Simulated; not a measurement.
**Zr$_{2}$Cd: single-point calculation**

System: Zr$_{2}$Cd (Fmmm, 3 atoms in the cell).
Method: DFT, PBEsol, all-electron datasets made for the crystal, no spin polarisation.

The structure derives from a Materials Project entry. Figures and captions count atoms from 1; the log counts them from 0 in places.

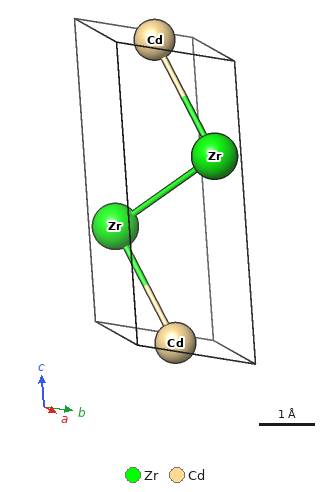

Fig. 1: The input geometry (ball-and-stick view of the reduced cell, seen slightly off an axis). An atom can appear more than once, as a periodic image. Near neighbours in the periodic cell (some may lie outside the picture): Zr has 4 Cd at 2.47 Å and 8 Zr at 2.37 to 2.42 Å; Cd has 4 Cd at 2.37 Å and 8 Zr at 2.47 Å.

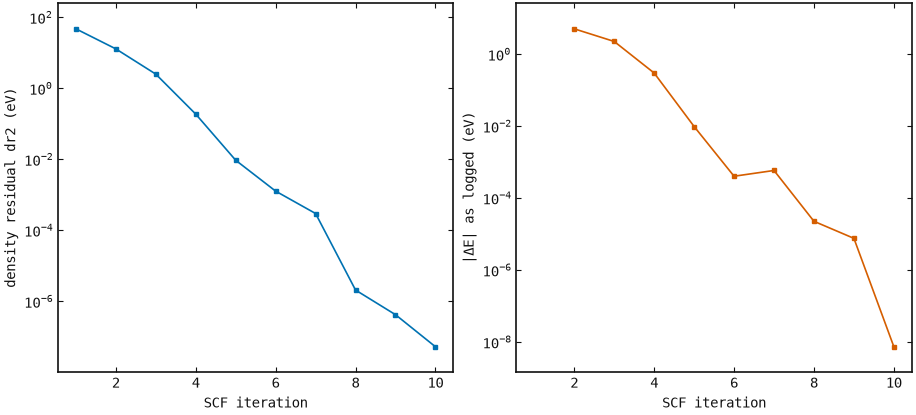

Fig. 2: Convergence of the self-consistent field: density residual dr2 and size of the energy change against the SCF iteration. The residual falls at every step.

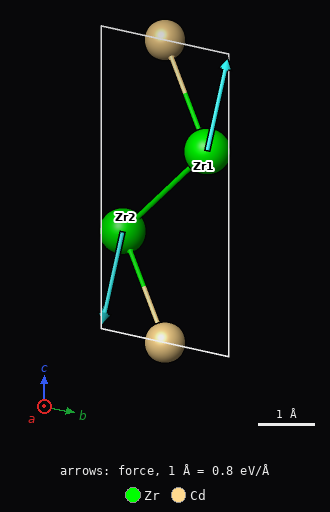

Fig. 3: Forces on the atoms as teal arrows (ball-and-stick view of the reduced cell, along the a axis; atoms are numbered from 1 in the order of the input). The largest act on Zr1, Zr2 (1.41 eV/Å). The geometry is not a stationary point of this energy.

These pictures come from the run below.

The input:
```yaml
crystal:
  lattice:
    - [0.0, 1.6769456282, 5.3640452796]
    - [1.6723337224, 0.0, 5.3640452796]
    - [1.6723337224, 1.6769456282, 0.0]
  atoms:
    - { symbol: Zr, position: [0.16883929, 0.16883929, 0.83116071] }
    - { symbol: Zr, position: [0.83116071, 0.83116071, 0.16883929] }
    - { symbol: Cd, position: [0.5, 0.5, 0.5] }
kpoints:
  mp_grid: { grid: [12, 12, 12] }
scf:
  occupations: { method: fermi_dirac, width: 0.05 }
  lower_state_search: standard
hamiltonian:
  xc: pbesol
  pseudopotentials: { kind: all_electron, datasets: crystal }
output:
  forces: true
  stress: true
  eigenvalues: true
  efg: { contact_densities: true }
```

Command:
```bash
dft run input.yaml --threads 1 --pin off --max-ram 3072MiB --backend cpu --events-out ev --progress --plain --runs-dir out
```

The program's output:
```
basis.fft_grid_basis auto: the FFT boxes are laid along the combinations [[1, -1, 0], [0, 1, 0], [0, 0, 1]] of the cell's own vectors, 2.368, 5.619 and 2.368 Å long. The dense box has 16×36×16 points. Along the cell's own vectors, as sized, it would have 36×36×16, 2.25 times as many. basis.fft_grid_basis: typed keeps the cell's own vectors: state it where this run's energies or levels are differenced outside the engine with another run's, or held beside a run that keeps those vectors.
hamiltonian.pseudopotentials.datasets: crystal makes datasets for this crystal and solves the spheres of its atoms anew in each pass: cutoff 380.0 eV, the density's 1520.0 eV; recipe b4cba8579f07.33, for an error of 0.50 meV an atom under PBE, 1.5 meV for the cell; an energy difference from a run of another recipe may be off by several times the error for the cell, under r2SCAN by more, where some 0.1 meV an atom stays at smaller errors; Zr in spheres of 1.180 Å, 12 of its electrons in bands; Cd in spheres of 1.180 Å, 20 of its electrons in bands
band count auto-derived: 31 (N_el = 44.0; filled up to band 22; 27 by the electrons, moments and atoms)
Zr, Cd: output.efg is read without spin–orbit coupling, which moves field gradients at and beside such atoms by some per cent and up to a factor of two; PAW files take it under magnetization.noncollinear and magnetization.spin_orbit
Engine: dft, aarch64-unknown-linux-gnu
Pseudopotentials: kind: all_electron
Pseudopotential: Zr, paw, valence charge 12, recommended cutoff 380 eV (normal), crystal/all_electron/pbesol/scalar/gaussian/Zr, Koelling and Harmon's equation, gaussian nucleus
Pseudopotential: Cd, paw, valence charge 20, recommended cutoff 380 eV (normal), crystal/all_electron/pbesol/scalar/gaussian/Cd, Koelling and Harmon's equation, gaussian nucleus
Functional definition: PBEsol
  exchange = pbesol_x
  correlation = pbesol_c
Crystal: 3 atoms, lattice volume = 30.086 Å³
Basis set: ecut = 380 eV, 501 PW (Γ), FFT grids on a1−a2, a2, a3, exchange–correlation on 32×72×32 points (8 copies of the dense FFT grid, shifted against one another)
Bands: 31, of which v1, the nominal top of the filled ones, is band 22 counted from 1 (21 counted from 0)
Symmetry: 8 space group operations
Space group: Fmmm (ITA 69), of the structure as read, at distance tolerance 3.1e-5 Å
k-points: 280 of 1728
Non-local potential: Zr, projectors of the file, l = 0: 2, l = 1: 2, l = 2: 1
Non-local potential: Cd, projectors of the file, l = 0: 2, l = 1: 2, l = 2: 2
PAW form: soft (Blöchl's): semilocal exchange-correlation on the pseudo side does not see the compensation charge
PAW one-centre angular grid: Zr, 590 points (default); XC on its mesh's 1841 points in the sphere
PAW one-centre angular grid: Cd, 590 points (default); XC on its mesh's 1817 points in the sphere
Initial density: superposition of atomic densities (neutral atoms: chi_scale 0, normalization atom)
Initial wavefunctions: pseudopotential atomic-orbital guess
Functional: x = pbesol(κ = 0.804, μ = 0.12345679012345678), c = pbesol(β = 0.046)
iter 1 solved again at ethr=9.60e-2 eV; its pass at ethr=1.00e-1 eV (dr2=4.22e1 eV) is discarded
SCF iter   1: F=—  HF=-347898.972176 eV  |F-HF|=—  |Δ(HF+E_count)|=         —  Δρ=2.13e-1  dr2=4.70e1  ethr=9.60e-2  ⟨swp⟩=2.2  Hψ=44744  notcnv=0
preconditioner: auto → Kerker (q_TF=auto, 2.907 Å⁻¹)  [metal: Δε(μ)=0.006 eV  Ē_g=20.871 eV  σ=0.050 eV  W_gap=0.03  n_scr=12 (ndim 8)  ℏωp=38.3 eV  f_vac=0.000  D(μ)=1.31/eV (n_scr^D=12)]
SCF iter   2: F=—  HF=-347893.945305 eV  |F-HF|=—  |Δ(HF+E_count)|=    5.03e0  Δρ=8.75e-2  dr2=1.28e1  ethr=9.60e-2  ⟨swp⟩=2.3  Hψ=17446  notcnv=0
SCF iter   3: F=—  HF=-347891.705126 eV  |F-HF|=—  |Δ(HF+E_count)|=    2.24e0  Δρ=4.01e-2  dr2=2.49e0  ethr=2.92e-2  ⟨swp⟩=3.1  Hψ=18521  notcnv=0
iter 4 solved again at ethr=4.35e-4 eV; its pass at ethr=5.65e-3 eV (dr2=1.91e-1 eV) is discarded
SCF iter   4: F=—  HF=-347891.407810 eV  |F-HF|=—  |Δ(HF+E_count)|=   2.97e-1  Δρ=2.66e-2  dr2=1.86e-1  ethr=4.35e-4  ⟨swp⟩=2.6  Hψ=39615  notcnv=0  defer=88
SCF iter   5: F=—  HF=-347891.398126 eV  |F-HF|=—  |Δ(HF+E_count)|=   9.68e-3  Δρ=6.27e-3  dr2=9.34e-3  ethr=4.23e-4  ⟨swp⟩=3.4  Hψ=18992  notcnv=0  defer=11
SCF iter   6: F=—  HF=-347891.397725 eV  |F-HF|=—  |Δ(HF+E_count)|=   4.01e-4  Δρ=1.92e-3  dr2=1.26e-3  ethr=2.12e-5  ⟨swp⟩=3.1  Hψ=17452  notcnv=0
SCF iter   7: F=—  HF=-347891.398305 eV  |F-HF|=—  |Δ(HF+E_count)|=   5.80e-4  Δρ=1.10e-3  dr2=2.95e-4  ethr=2.86e-6  ⟨swp⟩=2.2  Hψ=18360  notcnv=0  defer=22
SCF iter   8: F=—  HF=-347891.398283 eV  |F-HF|=—  |Δ(HF+E_count)|=   2.24e-5  Δρ=1.06e-4  dr2=2.06e-6  ethr=6.71e-7  ⟨swp⟩=2.8  Hψ=15261  notcnv=0  defer=5
SCF iter   9: F=—  HF=-347891.398290 eV  |F-HF|=—  |Δ(HF+E_count)|=   7.52e-6  Δρ=4.40e-5  dr2=4.17e-7  ethr=4.69e-9  ⟨swp⟩=3.0  Hψ=17676  notcnv=0  defer=1
SCF iter  10: F=-347891.398290 eV  HF=-347891.398290 eV  |F-HF|=3.11e-8  |Δ(HF+E_count)|=   7.28e-9  Δρ=1.47e-5  dr2=5.21e-8  ethr=9.48e-10  ⟨swp⟩=2.2  Hψ=14995  notcnv=0  defer=1
SCF 1 converged in 10 iterations: F = -347891.398300 eV  dr2 = 5.21e-8
  Residual-converged pass: ⟨swp⟩=3.0  Hψ=17318  notcnv=0  max |occ|·‖R‖ = 6.4e-6 eV (tolerance 6.5e-6 eV)  dr2=5.25e-8  dr2_onsite=1.77e-8  max |Δocc| = 5.8e-10
  greatest PAW one-centre occupation: 0.997 electrons in one spin orbital (limit 2), on the Cd atom at site 2 (counted from 0), in its partial waves of l = 0
SCF converged after 10 iterations
Free energy (F): -347891.398300 eV
Harris-Foulkes:  -347891.398300 eV  (|F-HF|=3.11e-8)
Internal energy: -347891.389424 eV  (E = F + TS)
E sigma→0 (E₀):  -347891.393862 eV
Entropy (-TS):   -0.008876 eV (-2.959 meV/atom)
Past the cutoff: the bands carry plane waves up to 1.75 times it, of which those up to 1.5 times it add -0.000202 eV an atom, each by itself; the spheres take 0.000227 eV an atom off the energy for waves past 1.75 times it
By the cutoff:   a pressure is off by up to 0.008 GPa (1.2 times the spheres' own share and the shells' term, over an atom's volume, and 0.004 GPa: a bound that held against runs at twice the plane waves)
Past the cutoffs: a stress includes 0.0005 GPa for waves and charges beyond them, in addition to the slope of what the spheres take
In the spheres:  the bands' charges fall short by 4.2e-7 e at most (sound up to 1e-3)
Fermi energy:    38.368827 eV
--- Per-component energies (eV) ---
  E_band       = 391.322908
  E_kinetic    = 1072.800194
  E_local      = -2330.876832  (includes V_loc(G=0)·N_el)
  E_nonlocal   = 227.977449
  E_hartree    = 1383.569046
  E_xc         = -410.248782
  E_vxc        = -536.291424  (∫ρ·V_xc dr)
  E_paw        = -350302.340628  (= ΣΔE_a)
  E_vpaw       = -9611.712082  (= ΣTr[D̂ρ^β])
  E_ewald      = -6334.567580
  E_smearing   = -0.008876  (= −TS)
  E_closure    = 8802.297708  (closes the sum)
  Σ components = -347891.398300   (vs F -347891.398300, Δ=0.00e0)
  The terms above E_closure are by the made datasets' own strengths, without shells solved beside the bands.
--- Forces (eV/Å), atoms counted from 1 ---
  atom   1  Zr     0.00000000     0.00000000    -1.40872160
  atom   2  Zr     0.00000000     0.00000000     1.40872160
  atom   3  Cd     0.00000000     0.00000000     0.00000000
  max |Σ_I F_I| component: 2.22e-16 eV/Å
--- Stress (GPa, compression-positive) ---
      309.144837       0.000000       0.000000
        0.000000     309.922973       0.000000
        0.000000       0.000000     360.008554
  P = ⅓ Tr σ = 326.3588 GPa (3263.588 kbar)
--- PAW observables at the nuclei: V_zz in 10²¹ V/m², potentials from the cell's mean, atoms counted from 1 ---
  atom   1  Zr V_zz =   -14.397312   η = 0.0159   by run symmetry: allowed
            electrostatic potential = -5951.035114 V   contact ρ = 489784.237556 e/Å³
  atom   2  Zr V_zz =   -14.397312   η = 0.0159   by run symmetry: allowed
            electrostatic potential = -5951.035114 V   contact ρ = 489784.237556 e/Å³
  atom   3  Cd V_zz =    -5.743704   η = 0.0253   by run symmetry: allowed
            electrostatic potential = -7729.047498 V   contact ρ = 1034468.947926 e/Å³
--- Band table (eV; the first three rows and the last of 280) ---
  k-point 0: bands = ["-67.5534", "-28.7256", "-28.4360", "-28.4337", "-11.9799", "-10.0996", "8.3818", "12.7487", "13.0805", "13.1040", "14.6698", "14.6767", "23.0147", "23.5205", "26.8902", "26.9005", "28.0384", "28.4599", "31.9459", "32.0344", "35.8060", "37.9767", "38.5478", "41.4060", "41.4277", "44.5904", "45.0814", "45.1032"]
  k-point 1: bands = ["-67.5495", "-28.7212", "-28.4719", "-28.4317", "-11.8889", "-10.0559", "8.4714", "12.1401", "13.1581", "13.2054", "14.1837", "14.6915", "23.1441", "23.7092", "26.7665", "26.9130", "27.9077", "28.6869", "32.1315", "32.7844", "36.1256", "37.6055", "38.4291", "41.3869", "41.9439", "42.6844", "44.6130", "46.5892"]
  k-point 2: bands = ["-67.5388", "-28.7095", "-28.5724", "-28.4234", "-11.6272", "-9.9398", "8.7002", "10.9118", "12.9978", "13.2007", "13.3487", "14.7369", "23.3587", "24.3692", "26.4226", "26.9569", "27.5634", "29.2136", "32.5263", "34.7654", "36.2350", "36.6275", "39.4945", "40.8179", "41.3024", "42.9154", "43.3501", "47.1442"]
  k-point 279: bands = ["-67.5534", "-28.7258", "-28.4360", "-28.4337", "-11.9443", "-10.1478", "8.6868", "12.2685", "13.1173", "13.1399", "14.6156", "14.6241", "23.0051", "23.4752", "26.9810", "26.9879", "28.0386", "29.7649", "32.2119", "32.7178", "34.3603", "35.3304", "39.2435", "40.2824", "40.3156", "46.6830", "46.8999", "47.6704"]
```

Key numbers:

| quantity | value |
| --- | --- |
| outcome | converged |
| space group (tolerance 0.01 Å) | Fmmm (69) |
| electrons in bands (core shells apart) | 44 |
| free energy | −347891.3983 eV |
| Fermi energy | 38.369 eV |
| pressure | 326.36 GPa |
| largest force (length of the vector) | 1.409 eV/Å |
| hardware | 1 thread of Arm Neoverse V1, 24 GiB of memory available, shared host |
| wall time | 1.8 min |
| peak memory | 1.5 GiB |

Remarks:

Settings chosen away from the usual ones: scf.lower_state_search = "standard". The program warns: the field gradients leave out spin–orbit coupling. The cell is under a pressure of 326 GPa at this level, so it is not at its equilibrium volume.
